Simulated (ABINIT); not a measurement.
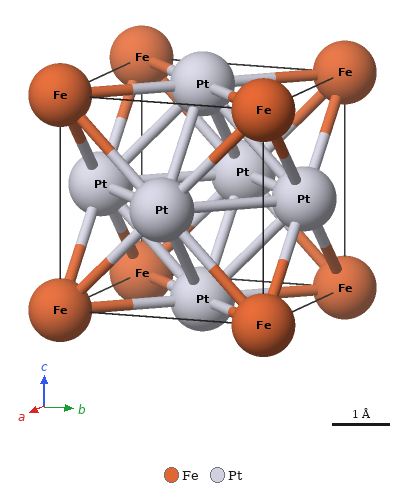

Figure 1. The structure (ball-and-stick view of the cell of the calculation, seen slightly off an axis). Near neighbours in the crystal (not all of them lie inside the picture): Fe has 12 Pt at 2.73 Å; Pt has 4 Fe at 2.73 Å and 8 Pt at 2.73 Å.

FePt₃: hubbard response calculation (part 1 of 4)

System: FePt₃ (4 atoms in the cell).
Method: Kohn-Sham DFT of a periodic cell, LDA, DFT+U, JTH PAW LDA v2.0, spin-polarised (ABINIT 10.8.3).

The structure derives from an entry of the Crystallography Open Database.

### Input file
```
ndtset 3

pp_dirpath "./"
pseudos "Fe.LDA_PW-JTH.xml, Pt.LDA_PW-JTH.xml"

acell 3.864 3.864 3.864 Angstrom
rprim
     1.0000000000     0.0000000000     0.0000000000
     0.0000000000     1.0000000000     0.0000000000
     0.0000000000     0.0000000000     1.0000000000
ntypat 2
znucl 26 78
natom 4
typat 1 2 2 2
xred
            0.0            0.0            0.0
            1/2            1/2            0.0
            1/2            0.0            1/2
            0.0            1/2            1/2

ecut 598.650497 eV
pawecutdg 44.0

kptopt 2
ngkpt 4 4 4
nshiftk 1
shiftk 0.0 0.0 0.0

ixc 7

nband 29
occopt 3
tsmear 0.2 eV

nsppol 2
spinat
     0.0000000000     0.0000000000     3.0000000000
     0.0000000000     0.0000000000     0.0000000000
     0.0000000000     0.0000000000     0.0000000000
     0.0000000000     0.0000000000     0.0000000000
nsym 1

usepawu 1
lpawu 2 -1
upawu 0.0 0.0 eV
jpawu 0.0 0.0 eV
dmatpuopt 3

nstep 120
tolvrs 1.0e-9

prteig 0
prtebands 0
prtden 0
prtwf 0

irdwfk 1
macro_uj 1
pawujat 1
pawujv1 -0.1 eV
pawujv2 0.05 eV
pawujv3 0.1 eV
```

### File gs.abi
```
pp_dirpath "./"
pseudos "Fe.LDA_PW-JTH.xml, Pt.LDA_PW-JTH.xml"

acell 3.864 3.864 3.864 Angstrom
rprim
     1.0000000000     0.0000000000     0.0000000000
     0.0000000000     1.0000000000     0.0000000000
     0.0000000000     0.0000000000     1.0000000000
ntypat 2
znucl 26 78
natom 4
typat 1 2 2 2
xred
            0.0            0.0            0.0
            1/2            1/2            0.0
            1/2            0.0            1/2
            0.0            1/2            1/2

ecut 598.650497 eV
pawecutdg 44.0

kptopt 2
ngkpt 4 4 4
nshiftk 1
shiftk 0.0 0.0 0.0

ixc 7

nband 29
occopt 3
tsmear 0.2 eV

nsppol 2
spinat
     0.0000000000     0.0000000000     3.0000000000
     0.0000000000     0.0000000000     0.0000000000
     0.0000000000     0.0000000000     0.0000000000
     0.0000000000     0.0000000000     0.0000000000
nsym 1

usepawu 1
lpawu 2 -1
upawu 0.0 0.0 eV
jpawu 0.0 0.0 eV
dmatpuopt 3

nstep 120
tolvrs 1.0e-9

prteig 0
prtebands 0
prtden 0
```

Run as:
```bash
abinit gs.abi > log 2>&1
ln -s gso_WFK runi_DS1_WFK
ln -s gso_WFK runi_DS2_WFK
ln -s gso_WFK runi_DS3_WFK
abinit run.abi > log 2>&1
lruj runo_DS1_LRUJ.nc runo_DS2_LRUJ.nc runo_DS3_LRUJ.nc > lruj.log 2>&1
```

### The program's output
```
.Version 10.8.3 of ABINIT
 DATASET    1 : space group P1 (#  1); Bravais aP (primitive triclinic)
================================================================================
 Values of the parameters that define the memory need for DATASET  1.
     intxc =       0    ionmov =       0      iscf =      17    lmnmax =      18
     lnmax =       6     mgfft =      32  mpssoang =       3    mqgrid =    3001
     natom =       4  nloc_mem =       2    nspden =       2   nspinor =       1
    nsppol =       2      nsym =       1    n1xccc =       1    ntypat =       2
    occopt =       3   xclevel =       1
       mpw =        1936          nfft =       32768          nkpt =          36
 PAW method is used; the additional fine FFT grid is defined by:
   mgfftf=        45    nfftf =     91125
================================================================================
================================================================================

 DATASET    2 : space group P1 (#  1); Bravais aP (primitive triclinic)
================================================================================
 Values of the parameters that define the memory need for DATASET  2.
     intxc =       0    ionmov =       0      iscf =      17    lmnmax =      18
     lnmax =       6     mgfft =      32  mpssoang =       3    mqgrid =    3001
     natom =       4  nloc_mem =       2    nspden =       2   nspinor =       1
    nsppol =       2      nsym =       1    n1xccc =       1    ntypat =       2
    occopt =       3   xclevel =       1
       mpw =        1936          nfft =       32768          nkpt =          36
 PAW method is used; the additional fine FFT grid is defined by:
   mgfftf=        45    nfftf =     91125
================================================================================
================================================================================

 DATASET    3 : space group P1 (#  1); Bravais aP (primitive triclinic)
================================================================================
 Values of the parameters that define the memory need for DATASET  3.
     intxc =       0    ionmov =       0      iscf =      17    lmnmax =      18
     lnmax =       6     mgfft =      32  mpssoang =       3    mqgrid =    3001
     natom =       4  nloc_mem =       2    nspden =       2   nspinor =       1
    nsppol =       2      nsym =       1    n1xccc =       1    ntypat =       2
    occopt =       3   xclevel =       1
       mpw =        1936          nfft =       32768          nkpt =          36
 PAW method is used; the additional fine FFT grid is defined by:
   mgfftf=        45    nfftf =     91125
================================================================================
================================================================================

--------------------------------------------------------------------------------
------------- Echo of variables that govern the present computation ------------
--------------------------------------------------------------------------------
 -outvars: echo values of preprocessed input variables --------
            acell      7.3019017505E+00  7.3019017505E+00  7.3019017505E+00 Bohr
              amu      5.58470000E+01  1.95080000E+02
         atvshift1      -0.00367   -0.00367   -0.00367   -0.00367   -0.00367
                        -0.00367   -0.00367   -0.00367   -0.00367   -0.00367
                         0.00000    0.00000    0.00000    0.00000    0.00000
                         0.00000    0.00000    0.00000    0.00000    0.00000
                         0.00000    0.00000    0.00000    0.00000    0.00000
                         0.00000    0.00000    0.00000    0.00000    0.00000
                         0.00000    0.00000    0.00000    0.00000    0.00000
                         0.00000    0.00000    0.00000    0.00000    0.00000
         atvshift2       0.00184    0.00184    0.00184    0.00184    0.00184
                         0.00184    0.00184    0.00184    0.00184    0.00184
                         0.00000    0.00000    0.00000    0.00000    0.00000
                         0.00000    0.00000    0.00000    0.00000    0.00000
                         0.00000    0.00000    0.00000    0.00000    0.00000
                         0.00000    0.00000    0.00000    0.00000    0.00000
                         0.00000    0.00000    0.00000    0.00000    0.00000
                         0.00000    0.00000    0.00000    0.00000    0.00000
         atvshift3       0.00367    0.00367    0.00367    0.00367    0.00367
                         0.00367    0.00367    0.00367    0.00367    0.00367
                         0.00000    0.00000    0.00000    0.00000    0.00000
                         0.00000    0.00000    0.00000    0.00000    0.00000
                         0.00000    0.00000    0.00000    0.00000    0.00000
                         0.00000    0.00000    0.00000    0.00000    0.00000
                         0.00000    0.00000    0.00000    0.00000    0.00000
                         0.00000    0.00000    0.00000    0.00000    0.00000
           diemix      4.50000000E-01
        dmatpuopt           3
             ecut      2.20000000E+01 Hartree
           irdwfk           1
              ixc           7
           jdtset        1    2    3
           kptopt           2
         kptrlatt        4    0    0      0    4    0      0    0    4
          kptrlen      2.92076070E+01
            lpawu           2      -1
         macro_uj        1
            natom           4
            nband          29
        natvshift        5
           ndtset           3
            ngfft          32      32      32
          ngfftdg          45      45      45
             nkpt          36
           nspden           2
           nsppol           2
            nstep         120
             nsym           1
           ntypat           2
           occopt           3
        pawecutdg      4.40000000E+01 Hartree
           pawujv1    -3.6749322176E-03 Hartree
           pawujv2     1.8374661088E-03 Hartree
           pawujv3     3.6749322176E-03 Hartree
           prtden           0
        prtebands           0
           prteig           0
            prtwf           0
          spgroup           1
           spinat      0.0000000000E+00  0.0000000000E+00  3.0000000000E+00
                       0.0000000000E+00  0.0000000000E+00  0.0000000000E+00
                       0.0000000000E+00  0.0000000000E+00  0.0000000000E+00
                       0.0000000000E+00  0.0000000000E+00  0.0000000000E+00
           tolvrs      1.00000000E-09
           tsmear      7.34986444E-03 Hartree
            typat      1  2  2  2
          usepawu           1
           useylm           1
           xangst      0.0000000000E+00  0.0000000000E+00  0.0000000000E+00
                       1.9320000000E+00  1.9320000000E+00  0.0000000000E+00
                       1.9320000000E+00  0.0000000000E+00  1.9320000000E+00
                       0.0000000000E+00  1.9320000000E+00  1.9320000000E+00
            xcart      0.0000000000E+00  0.0000000000E+00  0.0000000000E+00
                       3.6509508753E+00  3.6509508753E+00  0.0000000000E+00
                       3.6509508753E+00  0.0000000000E+00  3.6509508753E+00
                       0.0000000000E+00  3.6509508753E+00  3.6509508753E+00
             xred      0.0000000000E+00  0.0000000000E+00  0.0000000000E+00
                       5.0000000000E-01  5.0000000000E-01  0.0000000000E+00
                       5.0000000000E-01  0.0000000000E+00  5.0000000000E-01
                       0.0000000000E+00  5.0000000000E-01  5.0000000000E-01
            znucl       26.00000   78.00000

================================================================================

 chkinp: Checking input parameters for consistency, jdtset=   1.

 chkinp: Checking input parameters for consistency, jdtset=   2.

 chkinp: Checking input parameters for consistency, jdtset=   3.

================================================================================
== DATASET  1 ==================================================================

--- !DatasetInfo
iteration_state: {dtset: 1, }
dimensions: {natom: 4, nkpt: 36, mband: 29, nsppol: 2, nspinor: 1, nspden: 2, mpw: 1936, }
cutoff_energies: {ecut:  22.0, pawecutdg:  44.0, }
electrons: {nelect:   4.60000000E+01, charge:   0.00000000E+00, occopt:   3.00000000E+00, tsmear:   7.34986444E-03, }
meta: {optdriver: 0, ionmov: 0, optcell: 0, iscf: 17, paral_kgb: 0, }
...

 Exchange-correlation functional for the present dataset will be:
  LDA: Perdew-Wang 92 LSD fit to Ceperley-Alder data - ixc=7
  J.P.Perdew and Y.Wang, PRB 45, 13244 (1992)

 Real(R)+Recip(G) space primitive vectors, cartesian coordinates (Bohr,Bohr^-1):
 R(1)=  7.3019018  0.0000000  0.0000000  G(1)=  0.1369506  0.0000000  0.0000000
 R(2)=  0.0000000  7.3019018  0.0000000  G(2)=  0.0000000  0.1369506  0.0000000
 R(3)=  0.0000000  0.0000000  7.3019018  G(3)=  0.0000000  0.0000000  0.1369506
 Unit cell volume ucvol=  3.8932111E+02 bohr^3
 Angles (23,13,12)=  9.00000000E+01  9.00000000E+01  9.00000000E+01 degrees

 Coarse grid specifications (used for wave-functions):

 getcut: wavevector=  0.0000  0.0000  0.0000  ngfft=  32  32  32
         ecut(hartree)=     22.000   => boxcut(ratio)=   2.07557

 Fine grid specifications (used for densities):

 getcut: wavevector=  0.0000  0.0000  0.0000  ngfft=  45  45  45
         ecut(hartree)=     44.000   => boxcut(ratio)=   2.01802

--- Pseudopotential description ------------------------------------------------
- pspini: atom type   1  psp file is ./Fe.LDA_PW-JTH.xml
 Pseudopotential format is: paw10
 basis_size (lnmax)=  6 (lmn_size= 18), orbitals=   0   0   1   1   2   2
 Spheres core radius: rc_sph= 2.11531574
 Shapefunction is SIN type: shapef(r)=[sin(pi*r/rshp)/(pi*r/rshp)]**2
 Radius for shape functions =  1.80687083
 Compensation charge density is not taken into account in XC energy/potential

- pspini: atom type   2  psp file is ./Pt.LDA_PW-JTH.xml
 Pseudopotential format is: paw10
 basis_size (lnmax)=  6 (lmn_size= 18), orbitals=   0   0   1   1   2   2
 Spheres core radius: rc_sph= 2.51621648
 Shapefunction is SIN type: shapef(r)=[sin(pi*r/rshp)/(pi*r/rshp)]**2
 Radius for shape functions =  2.25451594
 Compensation charge density is not taken into account in XC energy/potential

   5.63331309E+03                                ecore*ucvol(ha*bohr**3)
--------------------------------------------------------------------------------

-inwffil : will read wavefunctions from disk file runi_DS1_WFK

 ******************************************
 DFT+U Method used: FLL
 ******************************************

================================================================================

--- !BeginCycle
iteration_state: {dtset: 1, }
solver: {iscf: 17, nstep: 120, nline: 4, wfoptalg: 10, }
tolerances: {tolvrs: 1.00E-09, }
...

     iter   Etot(hartree)      deltaE(h)  residm     nres2   difmagsph maxmagsph
 ETOT  1  -206.15438341402    -2.062E+02 1.101E-04 3.221E-01 2.899E-06 2.899E-06
 ETOT  2  -206.16114121775    -6.758E-03 1.392E-04 1.044E+01 1.935E-05 1.671E-05
 ETOT  3  -206.15400527020     7.136E-03 6.726E-04 9.226E-03 3.680E-05 5.351E-05
 ETOT  4  -206.15417653962    -1.713E-04 1.040E-04 1.231E-03 6.060E-05 7.094E-06
 ETOT  5  -206.15418108267    -4.543E-06 6.387E-05 8.318E-05 9.895E-06 6.936E-06
 ETOT  6  -206.15418185478    -7.721E-07 8.630E-05 1.299E-04 5.987E-06 1.292E-05
 ETOT  7  -206.15418194519    -9.042E-08 6.011E-05 1.224E-04 1.262E-05 2.555E-05
 ETOT  8  -206.15418195651    -1.132E-08 8.274E-05 1.364E-04 1.598E-05 4.152E-05
 ETOT  9  -206.15418194996     6.549E-09 6.383E-05 1.190E-04 2.577E-05 6.729E-05
 ETOT 10  -206.15418192370     2.626E-08 8.172E-05 9.466E-05 4.620E-05 1.135E-04
 ETOT 11  -206.15418193125    -7.548E-09 6.358E-05 9.685E-05 3.124E-05 8.225E-05
 ETOT 12  -206.15418180920     1.220E-07 7.991E-05 1.120E-05 6.555E-04 7.377E-04
 ETOT 13  -206.15418182388    -1.468E-08 6.478E-05 1.403E-05 5.882E-05 7.966E-04
 ETOT 14  -206.15418183030    -6.421E-09 7.720E-05 1.840E-05 1.031E-04 8.997E-04
 ETOT 15  -206.15418179274     3.756E-08 6.646E-05 2.624E-06 5.369E-06 8.943E-04
 ETOT 16  -206.15418179818    -5.435E-09 7.330E-05 2.868E-06 1.432E-04 7.511E-04
 ETOT 17  -206.15418180436    -6.186E-09 6.828E-05 5.414E-06 6.890E-05 6.822E-04
 ETOT 18  -206.15418179308     1.128E-08 6.963E-05 1.472E-06 2.730E-04 4.092E-04
 ETOT 19  -206.15418179043     2.650E-09 7.015E-05 3.334E-07 2.610E-04 1.482E-04
 ETOT 20  -206.15418179142    -9.910E-10 6.609E-05 2.013E-07 7.790E-05 7.027E-05
 ETOT 21  -206.15418179153    -1.044E-10 7.187E-05 3.676E-08 3.787E-05 3.240E-05
 ETOT 22  -206.15418179156    -3.490E-11 6.248E-05 1.879E-08 4.153E-05 9.135E-06
 ETOT 23  -206.15418179155     1.353E-11 7.310E-05 6.343E-09 4.656E-06 4.479E-06
 ETOT 24  -206.15418179155    -2.018E-12 5.897E-05 6.564E-09 2.303E-06 2.177E-06
 ETOT 25  -206.15418179155     1.734E-12 7.369E-05 5.161E-10 2.817E-06 6.399E-07

 At SCF step   25       nres2   =  5.16E-10 < tolvrs=  1.00E-09 =>converged.

 Cartesian components of stress tensor (hartree/bohr^3)
  sigma(1 1)=  4.65254818E-04  sigma(3 2)= -7.89008440E-11
  sigma(2 2)=  4.65253889E-04  sigma(3 1)=  9.88254172E-12
  sigma(3 3)=  4.65254775E-04  sigma(2 1)= -4.57698732E-11

--- !ResultsGS
iteration_state: {dtset: 1, }
comment   : Summary of ground state results
lattice_vectors:
- [  7.3019018,   0.0000000,   0.0000000, ]
- [  0.0000000,   7.3019018,   0.0000000, ]
- [  0.0000000,   0.0000000,   7.3019018, ]
lattice_lengths: [   7.30190,    7.30190,    7.30190, ]
lattice_angles: [ 90.000,  90.000,  90.000, ] # degrees, (23, 13, 12)
lattice_volume:   3.8932111E+02
convergence: {deltae:  1.734E-12, res2:  5.161E-10, residm:  7.369E-05, diffor: null, }
etotal    :  -2.06154182E+02
entropy   :   0.00000000E+00
fermie    :   3.32559310E-01
cartesian_stress_tensor: # hartree/bohr^3
- [  4.65254818E-04,  -4.57698732E-11,   9.88254172E-12, ]
- [ -4.57698732E-11,   4.65253889E-04,  -7.89008440E-11, ]
- [  9.88254172E-12,  -7.89008440E-11,   4.65254775E-04, ]
pressure_GPa:  -1.3688E+01
xred      :
- [  0.0000E+00,   0.0000E+00,   0.0000E+00, Fe]
- [  5.0000E-01,   5.0000E-01,   0.0000E+00, Pt]
- [  5.0000E-01,   0.0000E+00,   5.0000E-01, Pt]
- [  0.0000E+00,   5.0000E-01,   5.0000E-01, Pt]
cartesian_forces: # hartree/bohr
- [  1.25130202E-09,  -4.83300767E-09,   1.27419298E-08, ]
- [  5.61077093E-09,   3.44444485E-09,   8.19451223E-09, ]
- [ -1.69460850E-08,   7.24837947E-08,  -6.85636118E-09, ]
- [  1.00840121E-08,  -7.10952319E-08,  -1.40800808E-08, ]
force_length_stats: {min:   1.05116593E-08, max:   7.47534614E-08, mean:   4.30310993E-08, }
...

 Integrated electronic and magnetization densities in atomic spheres:
 ------------------------------------------------------------------------------------------------------------
 Radius=ratsph(iatom), smearing ratsm=  0.0000. Diff(up-dn)=approximate z local magnetic moment.
    Atom    Radius    up_density   dn_density  Total(up+dn)  Diff(up-dn)
    1 Fe   2.11532     7.144294     7.144293     14.288588     0.000001
    2 Pt   2.51622     4.320144     4.320144      8.640287    -0.000000
    3 Pt   2.51622     4.320145     4.320144      8.640289     0.000000
    4 Pt   2.51622     4.320144     4.320144      8.640288     0.000000
 ------------------------------------------------------------------------------------------------------------
  Sum:                20.104726    20.104725     40.209451     0.000001
 Total magnetization (from the atomic spheres):                0.000001
 Total magnetization (exact up - dn):                          0.000001

 ---------- DFT+U DATA ---------------------------------------------------

 ====== For Atom     1, occupations for correlated orbitals. lpawu =   2
```

Time and hardware: the ABINIT run behind this (4 atoms in its input) needed 16 min of wall time on one thread of Arm Neoverse V2. The host was shared with other jobs, which can slow a run.
